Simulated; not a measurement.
## Run report: FeCo$_{3}$, geometry relaxation (part 1 of 2)

System: FeCo$_{3}$ (4 atoms in the cell).
Method: DFT PBE, scalar-relativistic, plane waves, PAW, spin-polarised.

The structure derives from a Materials Project entry. It belongs to a series of runs on one base structure; here: relaxed functional: PBE. Figures and captions count atoms from 1; the log counts them from 0 in places.

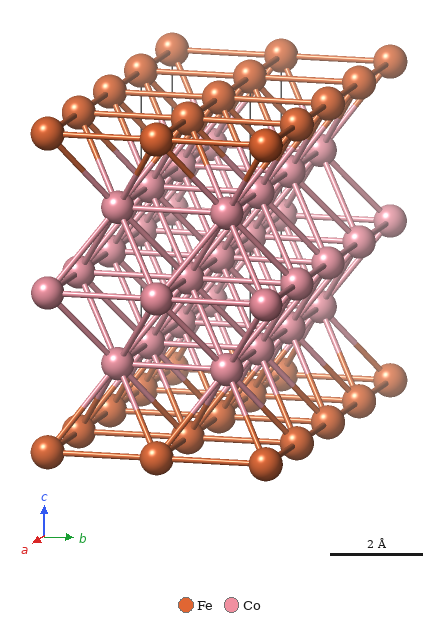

*The starting structure (ball-and-stick view of the cell of the calculation, repeated 4 × 2 × 1, seen slightly off an axis). An atom can appear more than once, as a periodic image.*

Near neighbours in the periodic cell (some may lie outside the picture): Fe has 8 Co at 2.50 Å and 4 Fe at 2.47 Å; Co has 8 Co at 2.46 to 2.47 Å and 4 Fe at 2.50 Å; Co has 12 Co at 2.46 to 2.47 Å.

## Input file
```yaml
crystal:
  lattice:
    - [2.46601, 0.0, 0.0]
    - [0.0, 2.46601, 0.0]
    - [0.0, 0.0, 7.063459]
  atoms:
    - { symbol: Fe, position: [0.0, 0.0, 0.0], spin: 2.67 }
    - { symbol: Co, position: [0.5, 0.5, 0.745404], spin: 1.82 }
    - { symbol: Co, position: [0.0, 0.0, 0.5], spin: 1.9 }
    - { symbol: Co, position: [0.5, 0.5, 0.254596], spin: 1.82 }
basis:
  ecutwfc: 420
kpoints:
  mp_grid: { grid: [16, 16, 6] }
hamiltonian:
  xc: pbe
scf:
  occupations: { method: gaussian, width: 0.1 }
output:
  forces: true
  stress: true
  eigenvalues: true
  populations: true
magnetization:
  spin_polarized: true
relax:
  adjacent_minimum: "off"
  f_tol: 0.01
  max_steps: 60
  cell: { stress_tol: 0.05 }
```

Run as:
```bash
dft run input.yaml --threads 1 --pin off --max-ram 2560MiB --backend cpu --events-out ev --progress --plain --runs-dir out
```

## Log
```
Engine: dft, x86_64-unknown-linux-gnu
Pseudopotentials: kind: paw
Pseudopotential: Fe, paw, valence charge 16, recommended cutoff 420 eV (normal), Fe.paw
Pseudopotential: Co, paw, valence charge 17, recommended cutoff 420 eV (normal), Co.paw
Functional definition: PBE
  parameter kappa = 0.804
  parameter beta = 0.06672455060314922
  exchange = pbe_x(kappa = kappa, mu = beta*pi^2/3)
  correlation = pbe_c(beta = beta)
Crystal: 4 atoms, lattice volume = 42.954 Å³
Basis set: ecut = 420 eV, 807 PW (Γ), exchange–correlation on 36×36×96 points (8 copies of the dense FFT grid, shifted against one another)
Bands: 46, of which v1, the nominal top of the filled ones, is band 34 counted from 1 (33 counted from 0)
Symmetry: 16 space group operations
Space group: P4/mmm (ITA 123), of the structure as read, at distance tolerance 3.5e-5 Å
Magnetic group: BNS 123.339 (UNI 999), of the structure as read, at distance tolerance 3.5e-5 Å
k-points: 180 of 1536
Non-local potential: Fe, projectors of the file, l = 0: 3, l = 1: 2, l = 2: 3, l = 3: 1
Non-local potential: Co, projectors of the file, l = 0: 3, l = 1: 2, l = 2: 3, l = 3: 1
PAW form: soft (Blöchl's): semilocal exchange-correlation on the pseudo side does not see the compensation charge
PAW one-centre angular grid: Fe, 590 points (default); XC on 64 Gauss nodes
PAW one-centre angular grid: Co, 590 points (default); XC on 64 Gauss nodes
Initial density: superposition of atomic densities (chi_scale 0.1, normalization cell)
Starting moments: Σ|m| = 8.21 μB on 4 of 4 sites
Initial wavefunctions: pseudopotential atomic-orbital guess
Functional: x = pbe(κ = 0.804, μ = 0.2195149727645171), c = pbe(β = 0.06672455060314922)
SCF iter   1: F=—  HF=-19857.731390 eV  |F-HF|=—  |Δ(HF+E_count)|=         —  Δρ=9.56e-2 (↑4.72e-2 ↓9.56e-2)  dr2=5.04e0  dr2_m=3.18e-1  M=7.563 μB ∫|m|=7.780 μB  β_m=0.30  ethr=3.10e-3  ⟨swp⟩=5.6  Hψ=53446  notcnv=0  defer=311
Mixer restart at iter 1: flushing history
preconditioner: auto → Kerker (q_TF=auto, 2.938 Å⁻¹)  [metal: Δε(μ)=0.005 eV  Ē_g=9.094 eV  σ=0.100 eV  W_gap=0.03  n_scr=18 (ndim 8)  ℏωp=33.5 eV  f_vac=0.000  D(μ)=3.93/eV (n_scr^D=56)]
spin=Collinear: Kerker preconditioning applied to the charge; magnetization (m = ρ↑ − ρ↓) channel mixes plain (no charge-response kernel on spin).
SCF iter   2: F=—  HF=-19856.172372 eV  |F-HF|=—  |Δ(HF+E_count)|=    1.56e0  Δρ=4.08e-2 (↑1.54e-2 ↓4.08e-2)  dr2=4.11e-1  dr2_m=2.51e-1  M=7.606 μB ∫|m|=7.889 μB  β_m=0.36  ethr=3.10e-3  ⟨swp⟩=2.3  Hψ=27257  notcnv=0  defer=1637
SCF iter   3: F=—  HF=-19857.373587 eV  |F-HF|=—  |Δ(HF+E_count)|=    1.20e0  Δρ=1.99e-2 (↑1.99e-2 ↓1.34e-2)  dr2=3.71e-2  dr2_m=8.80e-2  M=7.536 μB ∫|m|=7.906 μB  β_m=0.59  ethr=6.13e-4  ⟨swp⟩=2.0  Hψ=20798  notcnv=0  defer=1639
SCF iter   4: F=—  HF=-19858.575085 eV  |F-HF|=—  |Δ(HF+E_count)|=         —  Δρ=1.46e-2 (↑1.36e-2 ↓1.46e-2)  dr2=1.82e-1  dr2_m=8.48e-3  M=7.372 μB ∫|m|=7.834 μB  β_m=0.59  ethr=5.53e-5  ⟨swp⟩=2.0  Hψ=31777  notcnv=0  defer=1637
Mixer restart at iter 4: flushing history
SCF iter   5: F=—  HF=-19858.779927 eV  |F-HF|=—  |Δ(HF+E_count)|=   2.05e-1  Δρ=5.62e-3 (↑5.62e-3 ↓3.48e-3)  dr2=1.40e-2  dr2_m=2.74e-3  M=7.345 μB ∫|m|=7.832 μB  β_m=0.60  ethr=5.53e-5  ⟨swp⟩=2.0  Hψ=32761  notcnv=0  defer=1637
SCF iter   6: F=—  HF=-19858.806761 eV  |F-HF|=—  |Δ(HF+E_count)|=   2.68e-2  Δρ=6.44e-3 (↑4.75e-3 ↓6.44e-3)  dr2=4.19e-2  dr2_m=8.70e-4  M=7.319 μB ∫|m|=7.822 μB  β_m=0.68  ethr=2.09e-5  ⟨swp⟩=2.0  Hψ=31227  notcnv=0  defer=1647
SCF iter   7: F=—  HF=-19858.814338 eV  |F-HF|=—  |Δ(HF+E_count)|=   7.58e-3  Δρ=1.82e-3 (↑1.52e-3 ↓1.82e-3)  dr2=2.16e-3  dr2_m=5.65e-5  M=7.301 μB ∫|m|=7.822 μB  β_m=0.71  ethr=2.09e-5  ⟨swp⟩=2.0  Hψ=31528  notcnv=0  defer=1637
SCF iter   8: F=—  HF=-19858.816582 eV  |F-HF|=—  |Δ(HF+E_count)|=   2.24e-3  Δρ=1.76e-3 (↑1.76e-3 ↓1.76e-3)  dr2=1.75e-3  dr2_m=2.26e-4  M=7.299 μB ∫|m|=7.818 μB  β_m=0.78  ethr=3.23e-6  ⟨swp⟩=2.0  Hψ=25692  notcnv=0  defer=1645
SCF iter   9: F=—  HF=-19858.816534 eV  |F-HF|=—  |Δ(HF+E_count)|=   4.83e-5  Δρ=7.30e-4 (↑7.30e-4 ↓4.98e-4)  dr2=5.10e-4  dr2_m=1.14e-5  M=7.307 μB ∫|m|=7.824 μB  β_m=0.86  ethr=2.62e-6  ⟨swp⟩=2.0  Hψ=29691  notcnv=0  defer=1640
SCF iter  10: F=—  HF=-19858.816745 eV  |F-HF|=—  |Δ(HF+E_count)|=   2.11e-4  Δρ=1.39e-4 (↑1.22e-4 ↓1.39e-4)  dr2=4.66e-5  dr2_m=8.27e-7  M=7.304 μB ∫|m|=7.822 μB  β_m=0.87  ethr=7.61e-7  ⟨swp⟩=2.0  Hψ=22285  notcnv=0  defer=1641
SCF iter  11: F=—  HF=-19858.816746 eV  |F-HF|=—  |Δ(HF+E_count)|=   1.45e-7  Δρ=1.52e-4 (↑1.17e-4 ↓1.52e-4)  dr2=1.51e-5  dr2_m=9.66e-7  M=7.303 μB ∫|m|=7.821 μB  β_m=0.84  ethr=6.95e-8  ⟨swp⟩=2.3  Hψ=22428  notcnv=0  defer=1642
SCF iter  12: F=—  HF=-19858.816746 eV  |F-HF|=—  |Δ(HF+E_count)|=   9.23e-7  Δρ=8.24e-5 (↑7.73e-5 ↓8.24e-5)  dr2=6.91e-6  dr2_m=5.78e-7  M=7.302 μB ∫|m|=7.821 μB  β_m=0.80  ethr=2.26e-8  ⟨swp⟩=2.0  Hψ=22392  notcnv=0  defer=1642
SCF iter  13: F=—  HF=-19858.816746 eV  |F-HF|=—  |Δ(HF+E_count)|=   7.18e-7  Δρ=5.63e-5 (↑1.62e-5 ↓5.63e-5)  dr2=2.28e-6  dr2_m=2.10e-7  M=7.303 μB ∫|m|=7.821 μB  β_m=0.90  ethr=1.03e-8  ⟨swp⟩=2.0  Hψ=21660  notcnv=0  defer=1642
SCF iter  14: F=—  HF=-19858.816746 eV  |F-HF|=—  |Δ(HF+E_count)|=   6.85e-8  Δρ=1.90e-5 (↑1.36e-5 ↓1.90e-5)  dr2=2.73e-7  dr2_m=1.44e-8  M=7.303 μB ∫|m|=7.821 μB  β_m=0.77  ethr=3.40e-9  ⟨swp⟩=1.0  Hψ=16584  notcnv=0  defer=1642
SCF iter  15: F=—  HF=-19858.816746 eV  |F-HF|=—  |Δ(HF+E_count)|=   4.01e-8  Δρ=1.54e-5 (↑6.45e-6 ↓1.54e-5)  dr2=1.12e-7  dr2_m=1.67e-8  M=7.303 μB ∫|m|=7.821 μB  β_m=0.88  ethr=4.07e-10  ⟨swp⟩=2.0  Hψ=23132  notcnv=0  defer=1642
SCF iter  16: F=—  HF=-19858.816746 eV  |F-HF|=—  |Δ(HF+E_count)|=   1.83e-8  Δρ=5.78e-6 (↑2.04e-6 ↓5.78e-6)  dr2=1.83e-8  dr2_m=2.25e-9  M=7.303 μB ∫|m|=7.821 μB  β_m=0.94  ethr=1.67e-10  ⟨swp⟩=2.0  Hψ=20939  notcnv=0  defer=1642
SCF iter  17: F=-19858.816746 eV  HF=-19858.816746 eV  |F-HF|=4.92e-8  |Δ(HF+E_count)|=   1.93e-9  Δρ=8.06e-6 (↑3.23e-6 ↓8.06e-6)  dr2=5.23e-8  dr2_m=3.64e-9  M=7.303 μB ∫|m|=7.822 μB  ethr=2.73e-11  ⟨swp⟩=6.5  Hψ=64538  notcnv=0
SCF 1 converged in 17 iterations: F = -19858.816746 eV  dr2 = 5.23e-8
  greatest PAW one-centre occupation: 1.002 electrons in one spin orbital (limit 2), on the Fe atom at site 0 (counted from 0), in its partial waves of l = 1
relax step   1: F+E_penalty+E_count = -19858.81674572 eV  Δ(F+E_penalty+E_count) = +0.000e0 eV  max|allowed force component| = 1.533e-1 eV/Å  Δτ_max = 0.0000 Å  P = +7.811 GPa  Ω = 42.954 Å³  (17 SCF iters, dr2 threshold 1.00e-7 eV, accepted)
Crystal: 4 atoms, lattice volume = 43.780 Å³
Basis set: ecut = 420 eV, 855 PW (Γ), exchange–correlation on 36×36×96 points (8 copies of the dense FFT grid, shifted against one another)
Initial density: handed on by an earlier stage of this run
Starting moments: Σ|m| = 8.21 μB on 4 of 4 sites; this step starts from the density that it was given
Initial wavefunctions: those handed on with the density
iter 1 solved again at ethr=2.32e-5 eV; its pass at ethr=3.10e-3 eV (dr2=1.56e-2 eV) is discarded
SCF iter   1: F=—  HF=-19858.849175 eV  |F-HF|=—  |Δ(HF+E_count)|=         —  Δρ=6.65e-3 (↑6.65e-3 ↓3.26e-3)  dr2=1.58e-2  dr2_m=5.66e-3  M=7.367 μB ∫|m|=7.913 μB  β_m=0.65  ethr=2.32e-5  ⟨swp⟩=1.9  Hψ=72723  notcnv=0
preconditioner: auto → none  [metal: Δε(μ)=0.002 eV  Ē_g=9.285 eV  σ=0.100 eV  W_gap=0.01  n_scr=4 (ndim 8)  ℏωp=33.2 eV  f_vac=0.000  D(μ)=4.13/eV (n_scr^D=56)]
SCF iter   2: F=—  HF=-19858.848914 eV  |F-HF|=—  |Δ(HF+E_count)|=   2.61e-4  Δρ=5.34e-3 (↑5.34e-3 ↓4.56e-3)  dr2=2.57e-2  dr2_m=2.35e-4  M=7.345 μB ∫|m|=7.887 μB  β_m=0.32  ethr=2.32e-5  ⟨swp⟩=2.0  Hψ=33017  notcnv=0
SCF iter   3: F=—  HF=-19858.843399 eV  |F-HF|=—  |Δ(HF+E_count)|=   5.52e-3  Δρ=1.55e-3 (↑1.07e-3 ↓1.55e-3)  dr2=5.37e-4  dr2_m=6.28e-4  M=7.359 μB ∫|m|=7.903 μB  β_m=0.42  ethr=2.32e-5  ⟨swp⟩=2.5  Hψ=29746  notcnv=0  defer=64
SCF iter   4: F=—  HF=-19858.844881 eV  |F-HF|=—  |Δ(HF+E_count)|=   1.48e-3  Δρ=1.10e-3 (↑1.10e-3 ↓9.57e-4)  dr2=8.24e-4  dr2_m=3.67e-4  M=7.366 μB ∫|m|=7.910 μB  β_m=0.44  ethr=8.02e-7  ⟨swp⟩=2.0  Hψ=27117  notcnv=0  defer=117
SCF iter   5: F=—  HF=-19858.846239 eV  |F-HF|=—  |Δ(HF+E_count)|=   1.36e-3  Δρ=5.26e-4 (↑2.23e-4 ↓5.26e-4)  dr2=1.36e-4  dr2_m=2.82e-5  M=7.372 μB ∫|m|=7.914 μB  β_m=0.72  ethr=8.02e-7  ⟨swp⟩=2.0  Hψ=22295  notcnv=0  defer=139
SCF iter   6: F=—  HF=-19858.846824 eV  |F-HF|=—  |Δ(HF+E_count)|=   5.85e-4  Δρ=7.84e-4 (↑7.84e-4 ↓2.76e-4)  dr2=2.96e-4  dr2_m=3.81e-5  M=7.377 μB ∫|m|=7.919 μB  β_m=0.72  ethr=2.03e-7  ⟨swp⟩=2.0  Hψ=28873  notcnv=0  defer=148
SCF iter   7: F=—  HF=-19858.846731 eV  |F-HF|=—  |Δ(HF+E_count)|=   9.28e-5  Δρ=8.60e-5 (↑8.60e-5 ↓4.21e-5)  dr2=2.60e-6  dr2_m=7.93e-7  M=7.378 μB ∫|m|=7.921 μB  β_m=0.81  ethr=2.03e-7  ⟨swp⟩=2.0  Hψ=27731  notcnv=0  defer=150
SCF iter   8: F=—  HF=-19858.846734 eV  |F-HF|=—  |Δ(HF+E_count)|=   3.63e-6  Δρ=8.83e-5 (↑8.83e-5 ↓5.65e-5)  dr2=5.96e-6  dr2_m=1.66e-7  M=7.378 μB ∫|m|=7.921 μB  β_m=0.81  ethr=3.89e-9  ⟨swp⟩=2.0  Hψ=28843  notcnv=0  defer=150
SCF iter   9: F=—  HF=-19858.846733 eV  |F-HF|=—  |Δ(HF+E_count)|=   1.12e-6  Δρ=2.41e-5 (↑2.41e-5 ↓1.45e-5)  dr2=3.79e-7  dr2_m=2.16e-8  M=7.379 μB ∫|m|=7.922 μB  β_m=0.81  ethr=3.89e-9  ⟨swp⟩=2.0  Hψ=28677  notcnv=0  defer=150
SCF iter  10: F=—  HF=-19858.846733 eV  |F-HF|=—  |Δ(HF+E_count)|=   2.98e-8  Δρ=6.69e-6 (↑4.31e-6 ↓6.69e-6)  dr2=4.77e-8  dr2_m=1.92e-9  M=7.379 μB ∫|m|=7.922 μB  β_m=0.91  ethr=5.65e-10  ⟨swp⟩=2.0  Hψ=22180  notcnv=0  defer=150
SCF iter  11: F=—  HF=-19858.846733 eV  |F-HF|=—  |Δ(HF+E_count)|=   2.75e-8  Δρ=2.78e-6 (↑1.66e-6 ↓2.78e-6)  dr2=8.32e-9  dr2_m=1.28e-9  M=7.379 μB ∫|m|=7.922 μB  β_m=0.94  ethr=7.11e-11  ⟨swp⟩=2.0  Hψ=28562  notcnv=0  defer=150
SCF iter  12: F=-19858.846733 eV  HF=-19858.846733 eV  |F-HF|=2.82e-8  |Δ(HF+E_count)|=   1.19e-8  Δρ=6.22e-6 (↑5.16e-6 ↓6.22e-6)  dr2=2.94e-8  dr2_m=1.92e-9  M=7.379 μB ∫|m|=7.922 μB  ethr=1.24e-11  ⟨swp⟩=3.4  Hψ=55219  notcnv=0
SCF 2 converged in 12 iterations: F = -19858.846733 eV  dr2 = 2.94e-8
[... from here on the iterations of each SCF are left out, up to the last one ...]
relax step   2: F+E_penalty+E_count = -19858.84673322 eV  Δ(F+E_penalty+E_count) = -2.999e-2 eV  max|allowed force component| = 1.014e-1 eV/Å  Δτ_max = 0.0071 Å  P = +3.532 GPa  Ω = 43.780 Å³  energy of the carried Pulay correction = -8.520e-4 eV  (12 SCF iters, dr2 threshold 4.00e-7 eV, accepted)
Crystal: 4 atoms, lattice volume = 44.502 Å³
Basis set: ecut = 420 eV, 871 PW (Γ), exchange–correlation on 36×36×96 points (8 copies of the dense FFT grid, shifted against one another)
preconditioner: auto → none  [metal: Δε(μ)=0.002 eV  Ē_g=9.159 eV  σ=0.100 eV  W_gap=0.01  n_scr=4 (ndim 8)  ℏωp=32.9 eV  f_vac=0.000  D(μ)=4.04/eV (n_scr^D=56)]
SCF 3 converged in 13 iterations: F = -19858.855484 eV  dr2 = 3.32e-8
relax step   3: F+E_penalty+E_count = -19858.85548364 eV  Δ(F+E_penalty+E_count) = -8.750e-3 eV  max|allowed force component| = 2.728e-2 eV/Å  Δτ_max = 0.0098 Å  P = +0.156 GPa  Ω = 44.502 Å³  energy of the carried Pulay correction = -1.584e-3 eV  (13 SCF iters, dr2 threshold 4.00e-7 eV, accepted)
Crystal: 4 atoms, lattice volume = 44.540 Å³
preconditioner: auto → none  [metal: Δε(μ)=0.004 eV  Ē_g=9.142 eV  σ=0.100 eV  W_gap=0.03  n_scr=4 (ndim 8)  ℏωp=32.9 eV  f_vac=0.000  D(μ)=4.02/eV (n_scr^D=56)]
SCF 4 converged in 10 iterations: F = -19858.855551 eV  dr2 = 3.44e-8
relax step   4: F+E_penalty+E_count = -19858.85555095 eV  Δ(F+E_penalty+E_count) = -6.732e-5 eV  max|allowed force component| = 4.570e-3 eV/Å  Δτ_max = 0.0034 Å  P = +0.020 GPa  Ω = 44.540 Å³  energy of the carried Pulay correction = -1.623e-3 eV  (10 SCF iters, dr2 threshold 8.97e-8 eV, accepted)
Initial wavefunctions: pseudopotential atomic-orbital guess (no wavefunctions were taken with the density)
preconditioner: auto → none  [metal: Δε(μ)=0.001 eV  Ē_g=9.140 eV  σ=0.100 eV  W_gap=0.00  n_scr=4 (ndim 8)  ℏωp=32.9 eV  f_vac=0.000  D(μ)=4.02/eV (n_scr^D=56)]
SCF 5 converged in 15 iterations: F = -19858.857490 eV  dr2 = 1.15e-11
relax step   5: F+E_penalty+E_count = -19858.85748967 eV  Δ(F+E_penalty+E_count) = -1.939e-3 eV  max|allowed force component| = 4.788e-3 eV/Å  Δτ_max = 0.0000 Å  P = +0.108 GPa  Ω = 44.540 Å³  stress off target by 1.12e-1 GPa  SCF on the basis re-selected at this cell (its energy is not comparable with the rows above)  (15 SCF iters)
basis re-selected at this cell: Δ(F+E_penalty+E_count) = -1.939e-3 eV, ΔP = +0.088 GPa vs the last step (what re-selecting the basis moved, of the pressure what is left beyond the Pulay correction that the steps carried, after the strain that the cell walked since its last selection, with what the two solves' SCF thresholds leave and, on support functions, any second-order correction that the steps lacked; it is no measure of the basis error at this ecutwfc). This SCF's stress stands 1.12e-1 GPa from its target on what of the cell is left free (relax.cell.stress_tol is 5.00e-2 GPa) and its largest allowed force component is 4.79e-3 eV/Å (relax.f_tol is 1.00e-2 eV/Å): not within both, so this SCF does not close the relaxation
Crystal: 4 atoms, lattice volume = 44.564 Å³
preconditioner: auto → none  [metal: Δε(μ)=0.005 eV  Ē_g=9.138 eV  σ=0.100 eV  W_gap=0.03  n_scr=4 (ndim 8)  ℏωp=32.9 eV  f_vac=0.000  D(μ)=4.02/eV (n_scr^D=56)]
SCF 6 converged in 8 iterations: F = -19858.857475 eV  dr2 = 8.48e-9
relax step   6: F+E_penalty+E_count = -19858.85747548 eV  Δ(F+E_penalty+E_count) = +1.419e-5 eV  max|allowed force component| = 1.940e-5 eV/Å  Δτ_max = 0.0004 Å  P = -0.003 GPa  Ω = 44.564 Å³  energy of the carried Pulay correction = -2.371e-5 eV  (8 SCF iters, dr2 threshold 3.12e-8 eV, accepted)
iter 1 solved again at ethr=4.28e-9 eV; its pass at ethr=3.10e-3 eV (dr2=2.86e-6 eV) is discarded
```

Run time: the PBE cell relaxation behind this (4 atoms in its input) took 15 min on one thread of Intel Xeon at 2.5 GHz (Skylake/Cascade Lake), with a peak memory of 0.84 GiB. The host was shared, so the time is rough. The program was a development build.
